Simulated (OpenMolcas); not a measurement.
# Multiconfigurational calculation for V³⁺

V³⁺, among 2 point charges of −1 e at 1.77 Å, linear (D∞h), whose field is part of the energies. Computed at this level: state-averaged SS-CASPT2, IPEA shift 0.25, imaginary shift 0.1 hartree, closed shells 3s 3p correlated, active space 2 electrons in the shell 3d, basis ANO-RCC-VDZP, DKH2 scalar Hamiltonian, spin-orbit coupling by RASSI with atomic mean-field integrals (OpenMolcas).

## Log (extracts)
```
--- CASPT2 ---
Orbital specifications:
      -----------------------

      Symmetry species                           1   2
                                                ag  au
      Frozen orbitals                            2   3
      Inactive orbitals                          1   3
      Active orbitals                            5   0
      Secondary orbitals                         7  13
      Deleted orbitals                           0   0
      Number of basis functions                 15  19
Type of calculation                        SS-CASPT2
      Fock operator                              state-specific
      IPEA shift                                 0.25
      Real shift                                 0.00
      Imaginary shift                            0.10
      The input orbitals will be transformed to quasi-canonical
Reference energy:        -948.1912124406
      E2 (Non-variational):      -0.2108475771
      Shift correction:          -0.0000832271
      E2 (Variational):          -0.2109308042
      Total energy:            -948.4021432448
      Residual norm:              0.0000003766
      Reference weight:           0.96193
      Contributions to the CASPT2 correlation energy
      Active & Virtual Only:         -0.0036358720
      One Inactive Excited:          -0.0717893412
      Two Inactive Excited:          -0.1354223639
Reference energy:        -948.1912124406
      E2 (Non-variational):      -0.2108475772
      Shift correction:          -0.0000832271
      E2 (Variational):          -0.2109308042
      Total energy:            -948.4021432448
      Residual norm:              0.0000003766
      Reference weight:           0.96193
      Contributions to the CASPT2 correlation energy
      Active & Virtual Only:         -0.0036358720
      One Inactive Excited:          -0.0717893412
      Two Inactive Excited:          -0.1354223639
::    CASPT2 Root  1     Total energy:   -948.40214324
::    CASPT2 Root  2     Total energy:   -948.40214324
::    CASPT2 Root  3     Total energy:   -948.39752183
::    CASPT2 Root  4     Total energy:   -948.38989534
::    CASPT2 Root  5     Total energy:   -948.38989536
::    CASPT2 Root  6     Total energy:   -948.37828340
::    CASPT2 Root  7     Total energy:   -948.37828336
::    CASPT2 Root  8     Total energy:   -948.34369722
::    CASPT2 Root  9     Total energy:   -948.30048082
::    CASPT2 Root 10     Total energy:   -948.30048083
--- CASPT2 ---
Orbital specifications:
      -----------------------

      Symmetry species                           1   2
                                                ag  au
      Frozen orbitals                            2   3
      Inactive orbitals                          1   3
      Active orbitals                            5   0
      Secondary orbitals                         7  13
      Deleted orbitals                           0   0
      Number of basis functions                 15  19
Type of calculation                        SS-CASPT2
      Fock operator                              state-specific
      IPEA shift                                 0.25
      Real shift                                 0.00
      Imaginary shift                            0.10
      The input orbitals will be transformed to quasi-canonical
Reference energy:        -948.1349724269
      E2 (Non-variational):      -0.2215019582
      Shift correction:          -0.0000940422
      E2 (Variational):          -0.2215960005
      Total energy:            -948.3565684273
      Residual norm:              0.0000004720
      Reference weight:           0.95902
      Contributions to the CASPT2 correlation energy
      Active & Virtual Only:         -0.0087178245
      One Inactive Excited:          -0.0699160244
      Two Inactive Excited:          -0.1428681093
Reference energy:        -948.1265822121
      E2 (Non-variational):      -0.2216511762
      Shift correction:          -0.0000961436
      E2 (Variational):          -0.2217473197
      Total energy:            -948.3483295318
      Residual norm:              0.0000004253
      Reference weight:           0.95879
      Contributions to the CASPT2 correlation energy
      Active & Virtual Only:         -0.0081305677
      One Inactive Excited:          -0.0714744271
      Two Inactive Excited:          -0.1420461813
::    CASPT2 Root  1     Total energy:   -948.35656843
::    CASPT2 Root  2     Total energy:   -948.34832953
::    CASPT2 Root  3     Total energy:   -948.34832954
::    CASPT2 Root  4     Total energy:   -948.34148518
::    CASPT2 Root  5     Total energy:   -948.34149559
::    CASPT2 Root  6     Total energy:   -948.33001380
::    CASPT2 Root  7     Total energy:   -948.32998087
::    CASPT2 Root  8     Total energy:   -948.31497905
::    CASPT2 Root  9     Total energy:   -948.31497167
::    CASPT2 Root 10     Total energy:   -948.28729986
::    CASPT2 Root 11     Total energy:   -948.28738413
::    CASPT2 Root 12     Total energy:   -948.26357464
::    CASPT2 Root 13     Total energy:   -948.26357463
::    CASPT2 Root 14     Total energy:   -948.25899221
::    CASPT2 Root 15     Total energy:   -948.17486293
```

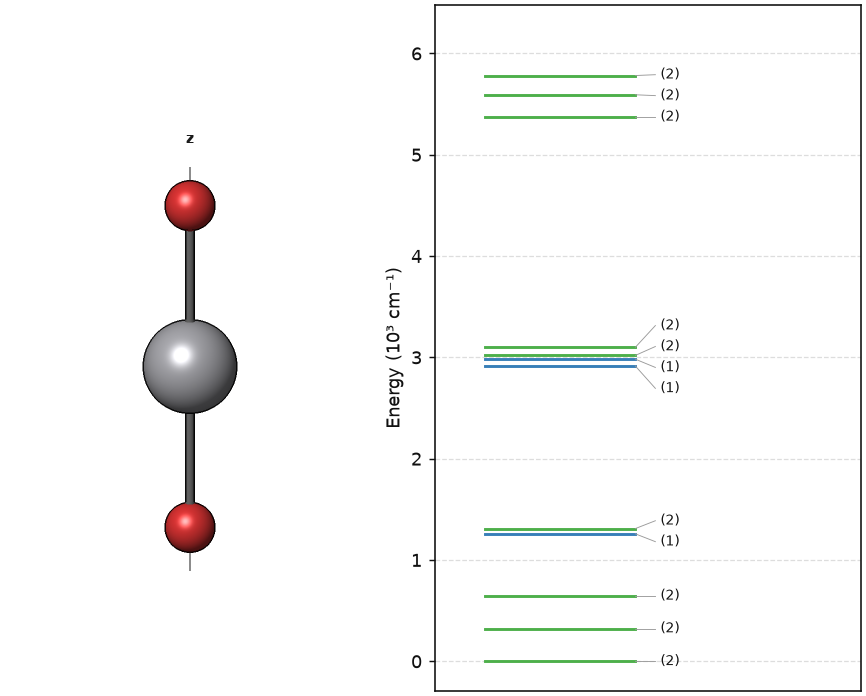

**Figure 1.** V³⁺ (3d²) among 2 point charges of −1 e at 1.77 Å, arranged as: linear (D∞h), with its levels. Labels give the representation in O, Td, D4 or D3 as the site allows (double group for half-integer spin) where it could be assigned and, in brackets, the degeneracy; spin-free states, where drawn, share the zero of the spin-orbit levels. The ground level is doubly degenerate, 100 % from states of spin multiplicity 3. Its principal g values are 0.00, 0.00 and 2.00, easy-axis. The next level lies at 323 cm⁻¹.

## Input file
```
&GATEWAY
Coord
1

V 0.0 0.0 0.0
Basis=ANO-RCC-VDZP
Group=XYZ
NoMove
AngMom=0.0 0.0 0.0
AMFI
XField
1 Angstrom 0
0.000000 0.000000 1.770000 -1.000000
&SEWARD
&RASSCF
FileOrb=start.orb
Symmetry=1
Spin=3
nActEl=2 0 0
Inactive=3 6
Ras2=5 0
CIRoot=10 10 1
SDav=10
CIMx=300
Iter=120 100
PrWF=0.3
OrbListing=Nothing
MaxOrb=0
>>> COPY $Project.JobIph JOB001
&RASSCF
FileOrb=start.orb
Symmetry=1
Spin=1
nActEl=2 0 0
Inactive=3 6
Ras2=5 0
CIRoot=15 15 1
SDav=15
CIMx=300
Iter=120 100
PrWF=0.3
OrbListing=Nothing
MaxOrb=0
>>> COPY $Project.JobIph JOB002
&RASSI
NrOfJobIphs=2 10 15
1 2 3 4 5 6 7 8 9 10
1 2 3 4 5 6 7 8 9 10 11 12 13 14 15
IphNames
JOB001
JOB002
EJob
SpinOrbit
DIPRint=1.0
SOCoupling=1000.0
Subsets=2
Property=9
'ANGMOM' 1 'ANGMOM' 2 'ANGMOM' 3 'MLTPL  1' 1 'MLTPL  1' 2 'MLTPL  1' 3
'AMFI' 1 'AMFI' 2 'AMFI' 3
SOProperty=3
'ANGMOM' 1 'ANGMOM' 2 'ANGMOM' 3
>>> COPY JOB001 $Project.JobIph
&CASPT2
Multistate=10 1 2 3 4 5 6 7 8 9 10
NoMult
Frozen=2 3
IPEA=0.25
Imaginary=0.1
MaxIter=60
WThr=0.0 0.3 0.05
PrWF=0.5
NoMix
>>> COPY JOB002 $Project.JobIph
&CASPT2
Multistate=15 1 2 3 4 5 6 7 8 9 10 11 12 13 14 15
NoMult
Frozen=2 3
IPEA=0.25
Imaginary=0.1
MaxIter=60
WThr=0.0 0.3 0.05
PrWF=0.5
NoMix
```

The file start.orb holds starting orbitals from an earlier step. A driver script formed the levels outside the program, from RASSI's spin-orbit matrix and the CASPT2 energies (for multi-state variants, the effective Hamiltonian), averaged over the components of each term or state. The log and the time are those of the CASPT2 step.

Launched with:
```bash
OMP_NUM_THREADS=1 MOLCAS_MEM=1689 MOLCAS_PROJECT=a pymolcas a.inp > a.log  # once for each step of the input, in one work folder
```

## Key numbers

```tsv
quantity	value
outcome	converged
energy of the lowest spin-free term	−948.40214 hartree
energy of the lowest spin-orbit level	−948.40365 hartree
CASPT2 correlation energy	−0.2109 hartree
largest spread among components of a term	18.5 cm⁻¹
lowest reference weight	0.950
hardware	1 thread of Arm Neoverse V2, 128 GiB of memory available, shared host
wall time	1.4 s
```

## Remarks

Limits: point charges lack covalency, field too small at true ligand charges.
